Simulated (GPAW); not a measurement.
# Core-hole calculation of the S K edge in HfS2 (P-3m1), part 3 of 3

What does one-electron theory with a core hole give for the S K edge of HfS2 (P-3m1)?

GPAW 26.7.0; X-ray absorption from dipole matrix elements to empty bands, plane-wave PAW PBE.

So far. Step 5 (Spectrum with FCH, S atom 2): The hole costs E(hole) − E(ground) = 2476.54 eV, and the lowest empty level of the hole cell on the spectrum's mesh lies at 5.91 eV, which puts the zero at 2482.45 eV. One term is added: -16.94 eV, since the hole is spin-paired here and a spin-polarised one costs that much less in the free atom (computed apart). The photon energy is then 2465.51 eV. The functional and the charged cell's background leave an error of a few eV in such absolute values.

## Step 7: Spectrum with FCH, S atom 2

A test of how far the result depends on this setting.

Changed against the first core-hole run: broadening from Gaussian full width 0.9 eV up to 4 eV, rising linearly to 3.5 eV at 25 eV to Gaussian full width 0.5 eV up to 4 eV, rising linearly to 1.5 eV at 25 eV.

xas.py reads:

```python
import numpy as np
from ase import Atoms
from ase.parallel import parprint, paropen
from gpaw import GPAW, PW, FermiDirac, Mixer, MixerDif, setup_paths
from gpaw.test import gen
setup_paths.insert(0, '.')
gen('S', name='fch1s', xcname='PBE', corehole=(1, 0, 1), write_xml=True)
from gpaw.mpi import world
world.barrier()

atoms = Atoms('Hf4S8',
    cell=[[-3.63966418, 0, -6.05556247],
     [3.63966418, 0, -6.05556247],
     [3.63966418, -6.30408328, 0]],
    scaled_positions=[[0, 0, 0],
     [0, 0, 0.5],
     [0.5, 0.5, 0],
     [0.5, 0.5, 0.5],
     [0.71530936, 0.04864269, 0.66666667],
     [0.71530936, 0.04864269, 0.16666667],
     [0.21530936, 0.54864269, 0.66666667],
     [0.21530936, 0.54864269, 0.16666667],
     [0.28469064, 0.95135731, 0.83333333],
     [0.28469064, 0.95135731, 0.33333333],
     [0.78469064, 0.45135731, 0.83333333],
     [0.78469064, 0.45135731, 0.33333333]],
    pbc=True)
atoms.calc = calc = GPAW(legacy_gpaw=True, mode=PW(430), xc='PBE', setups={4: 'fch1s'},
    kpts={'size': (3, 3, 3), 'gamma': True}, occupations=FermiDirac(0.02),
    charge=0, mixer=Mixer(0.1, 5, 50), maxiter=150,
    convergence={'density': 0.0001}, txt='scf.txt')
energy = atoms.get_potential_energy() + calc.get_reference_energy()
ef = calc.get_fermi_level()
out = dict(energy=energy, fermi=ef, forces=atoms.get_forces().tolist())
parprint(f'all-electron energy {energy:.4f} eV, Fermi level {ef:.4f} eV')
ev = np.array([[calc.get_eigenvalues(k, s) for k in range(len(calc.get_ibz_k_points()))] for s in range(calc.get_number_of_spins())])
out['homo'], out['lumo'], out['counts'] = ev[ev < ef].max(), ev[ev > ef].min(), sorted(set((ev < ef).sum((0, 2)).tolist()))
out['filled'] = (ev[:, 0] < ef).sum(1).tolist()

from ase.units import Ha
from gpaw.xas import dipole_matrix_elements
nb = int(calc.get_number_of_electrons() / 2) + 188
top, nb = nb, nb + 8 + nb // 12
nscf = calc.fixed_density(kpts={'size': (3, 3, 3), 'gamma': True}, nbands=nb,
    convergence={'bands': top, 'eigenstates': 1e-5}, maxiter=60, txt='nscf.txt')
cell = atoms.cell.array
ops = [cell.T @ U.T @ np.linalg.inv(cell.T) for U in nscf.wfs.kd.symmetry.op_scc]
filled = [48]  # bands filled in the ground state, by spin
E = np.arange(-6, 34, 0.1)
fwhm = np.interp(E, [4, 25], [0.5, 1.5])
Y, X, zero, highest = 0, 0, 1e9, 1e9
for spin in range(nscf.get_number_of_spins()):
    wfs = nscf.wfs
    A = dipole_matrix_elements(wfs.setups[4])
    eps = np.zeros((wfs.kd.nibzkpts, nb))
    d = np.zeros((3, A.shape[1], wfs.kd.nibzkpts, nb), complex)
    for kpt in wfs.kpt_u:
        if kpt.s == spin and 4 in kpt.P_ani:
            eps[kpt.k] = kpt.eps_n * Ha
            d[:, :, kpt.k] = (kpt.weight * wfs.nspins / 2) ** 0.5 * np.inner(A, kpt.P_ani[4])
    world.sum(eps)
    world.sum(d)
    T = np.einsum('amkn,bmkn->abkn', d, d.conj()).real
    T = sum(np.einsum('ai,ijkn,bj->abkn', R, T, R) for R in ops) / len(ops)
    empty = np.ones_like(eps, bool) & (np.arange(nb) >= filled[spin])
    zero, highest = min(zero, eps[empty].min()), min(highest, eps[:, top - 1].min())
    lines = [(eps, T, empty)] if spin == 0 else lines + [(eps, T, empty)]
for eps, T, empty in lines:
    f = np.einsum('aakn->akn', T).reshape(3, -1)
    x = eps.ravel() - zero
    w = np.interp(x, E, fwhm) / 2.35482
    g = np.exp(-0.5 * ((E[:, None] - x) / w) ** 2) / (w * (2 * np.pi) ** 0.5)
    Y = Y + (f * empty.ravel()) @ g.T
    X = X + (f * ~empty.ravel()) @ g.T
out.update(E=E.round(2).tolist(), xas=Y.tolist(), xes=X.tolist(), zero=zero, valid=highest - zero, nk=len(eps), nb=nb)
for i in range(0, len(E), 10):
    parprint(f'{E[i]:7.2f}', *(f'{v:10.3e}' for v in Y[:, i]))
import json
with paropen('out.json', 'w') as f:
    json.dump(out, f)
```

Command:

```console
$ OMP_NUM_THREADS=1 mpirun -n 4 gpaw python xas.py
```

Numbers of over 12 decimals in the logs are rounded to 6 here.

The program printed:

```text
Input parameters:
  convergence: {density: 0.0001}
  kpts: {gamma: True,
         size: (3, 3, 3)}
  maxiter: 150
  mixer: {backend: pulay,
          beta: 0.1,
          method: separate,
          nmaxold: 5,
          weight: 50}
  mode: {ecut: 430.0,
         name: pw}
  occupations: {fixmagmom: False,
                name: fermi-dirac,
                width: 0.02}
  setups: {4: fch1s}
  xc: PBE

Initialize ...

[...]
*p    :     0.281008
*d    :     0.000000
--------------------------------

Diagonalizing with gridspacing h=0.050

state   all-electron     PAW
-------------------------------
3s:      -1.143740    -1.144551
3p:      -0.718992    -0.719674
*d:                   -0.150764
*f:                   -0.016520
-------------------------------
all-electron energy -1724010.4711 eV, Fermi level 5.2196 eV
[...]
32.00  4.063e-06  3.903e-06  2.954e-06
  33.00  3.354e-06  3.397e-06  3.115e-06
[key lines of the parts left out:]
Converged after 19 iterations.
Dipole moment: (-0.693172, -0.233985, 0.661012) |e|*Ang
Free energy:    -99.196675
Fermi level: 5.21955
```

Wall time 3.9 min (4 MPI ranks of Intel Xeon Platinum 8259CL at 2.50GHz (Skylake/Cascade Lake), shared host); peak memory 0.38 GiB.

```csv
E (eV),first run,this run
-2.0,0.00,0.00
-1.0,0.00,0.00
0.0,0.18,0.17
1.0,0.85,1.18
2.0,1.00,1.10
3.0,0.47,0.31
4.0,1.98,2.51
5.0,1.14,1.00
6.0,1.17,1.07
7.0,1.16,1.08
8.0,1.05,0.95
9.0,1.49,1.55
10.0,1.45,1.60
11.0,1.03,0.99
12.0,0.71,0.72
13.0,0.62,0.50
14.0,0.76,0.72
15.0,0.88,0.98
16.0,0.91,0.87
17.0,0.92,0.98
18.0,0.93,0.89
19.0,0.94,0.92
20.0,0.95,1.00
21.0,0.91,1.02
22.0,0.81,0.76
23.0,0.75,0.63
24.0,0.76,0.76
25.0,0.80,0.90
26.0,0.83,0.83
27.0,0.84,0.87
28.0,0.86,0.85
29.0,0.93,0.75
30.0,1.09,1.01
31.0,1.27,1.43
32.0,1.39,1.55
```

The scaled spectrum changes by 15 % r.m.s. The highest intensity below 16 eV goes from 4.1 eV (2.04) to 4.1 eV (2.65).

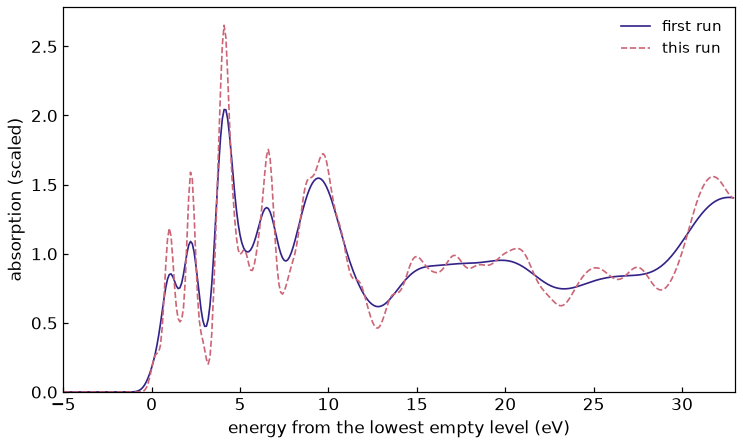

The effect of the change (broadening from Gaussian full width 0.9 eV up to 4 eV, rising linearly to 3.5 eV at 25 eV to Gaussian full width 0.5 eV up to 4 eV, rising linearly to 1.5 eV at 25 eV).

The photon energy of the zero moves by +0.00 eV.

## Step 8: What the core hole does

Both curves are counted from their own zero, so only the shift of weight within the empty states shows.

| E (eV) | no hole | FCH |
| --- | --- | --- |
| -2.0 | 0.00 | 0.00 |
| -1.0 | 0.00 | 0.00 |
| 0.0 | 0.24 | 0.18 |
| 1.0 | 0.82 | 0.85 |
| 2.0 | 0.93 | 1.00 |
| 3.0 | 0.55 | 0.47 |
| 4.0 | 1.02 | 1.98 |
| 5.0 | 1.15 | 1.14 |
| 6.0 | 1.15 | 1.17 |
| 7.0 | 1.31 | 1.16 |
| 8.0 | 1.17 | 1.05 |
| 9.0 | 1.44 | 1.49 |
| 10.0 | 1.55 | 1.45 |
| 11.0 | 1.30 | 1.03 |
| 12.0 | 0.92 | 0.71 |
| 13.0 | 0.69 | 0.62 |
| 14.0 | 0.73 | 0.76 |
| 15.0 | 0.90 | 0.88 |
| 16.0 | 0.93 | 0.91 |
| 17.0 | 0.92 | 0.92 |
| 18.0 | 0.91 | 0.93 |
| 19.0 | 0.92 | 0.94 |
| 20.0 | 0.93 | 0.95 |
| 21.0 | 0.89 | 0.91 |
| 22.0 | 0.80 | 0.81 |
| 23.0 | 0.71 | 0.75 |
| 24.0 | 0.68 | 0.76 |
| 25.0 | 0.71 | 0.80 |
| 26.0 | 0.75 | 0.83 |
| 27.0 | 0.76 | 0.84 |
| 28.0 | 0.74 | 0.86 |
| 29.0 | 0.74 | 0.93 |
| 30.0 | 0.81 | 1.09 |
| 31.0 | 0.95 | 1.27 |
| 32.0 | 1.09 | 1.39 |

With each curve scaled to its own mean, the area from −2 to 6 eV with the hole is 6.0 against 5.2, and the centre of weight from −1 to 20 eV moves by -0.2 eV: the hole pulls the absorber's empty states down.

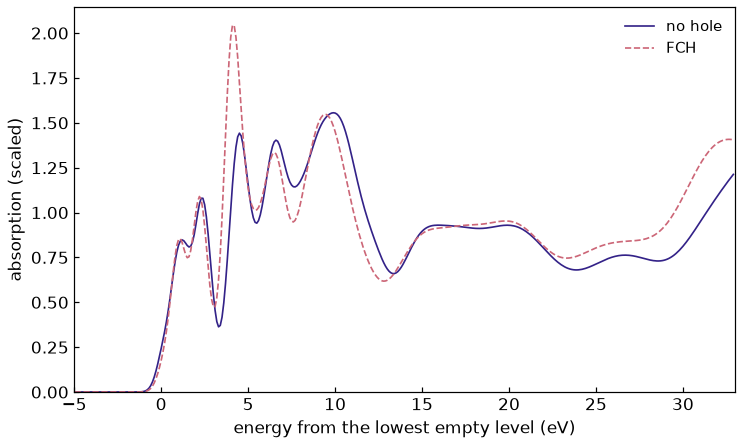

The S K edge with and without the core hole, each from its own zero; the highest intensity below 16 eV lies at 4.1 eV with the hole.

## Step 9: Results

| Item | Value |
| --- | --- |
| absorber and edge | S K, atom 2 of the ground-state input (counted from 1) |
| surroundings | 3 Hf at 2.54 Å (pyramidal, site symmetry 3m) |
| highest intensity below 16 eV | 4.1 eV above the zero, height 2.04 |
| photon energy of the zero, with the added terms | 2465.5 eV (raw 2482.5 eV; uncertain by a few eV) |

What this shows: The S K edge of atom 2, with 3 Hf at 2.54 Å (pyramidal, site symmetry 3m), has its highest intensity of the first 16 eV at 4.1 eV above the zero, near 2470 eV in photon energy (uncertain by a few eV), 2.0 times the mean level of the first 20 eV (Gaussian full width 0.9 eV up to 4 eV, rising linearly to 3.5 eV at 25 eV). With each curve scaled to its own mean, the area from −2 to 6 eV with the hole is 6.0 against 5.2, and the centre of weight from −1 to 20 eV moves by -0.2 eV: the hole pulls the absorber's empty states down. Changing the core hole to XCH alters the shape by 4 % r.m.s., so the result is insensitive to this choice. Changing the broadening from Gaussian full width 0.9 eV up to 4 eV, rising linearly to 3.5 eV at 25 eV to Gaussian full width 0.5 eV up to 4 eV, rising linearly to 1.5 eV at 25 eV alters the shape by 15 % r.m.s., a modest effect on the whole. At the S K edge of atom 2 polarisation matters most near 4.0 eV, where the curves differ by 1.3 on this scale. The mesh is coarse (0.37 Å⁻¹ between points), so small maxima may be mesh ripples. The structure is a computed Materials Project entry and may be a hypothetical form.

[Banner, clock and machine lines of the logs are left out without a mark of their own.]

[Logs are printed without paths, hosts, clocks, repeated set-up lines and the standing remarks that a program may print on its own settings, such as how far it seeks lower states.]

[Hosts, paths, dates, database ids (printed as entryN), source tags and the programs' standing remarks are cut or masked in the printed files.]

[Lists of maxima count a maximum above −3 eV only where it reaches 4 % of the highest in the window and stands out from its surroundings by 2 % of it (1.5 % where it reaches 55 %); shoulders and weaker maxima are passed over, and of the rest the first, up to two pre-edge ones and the few strongest are named.]
